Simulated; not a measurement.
# How the atoms sit in TaBiO₄

TaBiO₄, orthorhombic, space group Pnna (No. 52), a = 5.596 Å, b = 11.640 Å and c = 4.920 Å. Cell and atoms were relaxed with LDA.

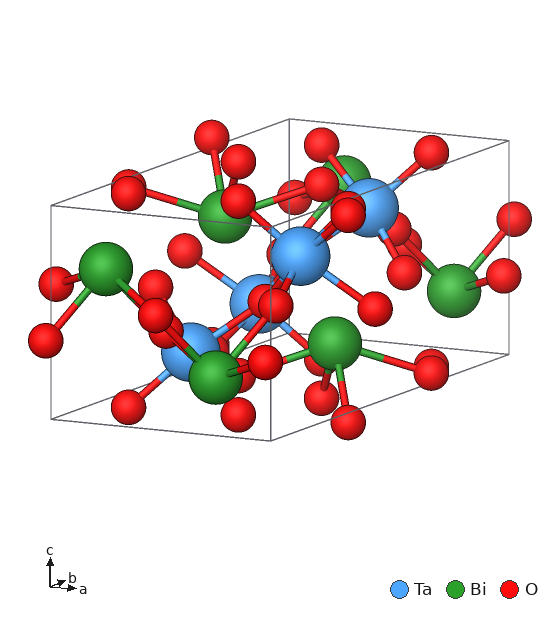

Thin lines mark the conventional cell. Atoms beyond the cell are drawn where they complete the neighbours of those inside.

**By how many O atoms is Ta surrounded, and in which shape?** Six O, at the corners of a distorted octahedron, four at 1.89–1.97 Å and two at 2.07 Å.

**How many O atoms surround each Bi, and how far away?** Four O, two at 2.13 Å and two at 2.30 Å.

Measured cost: 2.6 min on 8 threads of Arm Neoverse V1, shared host (cell relaxation, LDA, TaBiO4, 24 atoms, k-mesh 4×2×4, cutoff 420 eV).
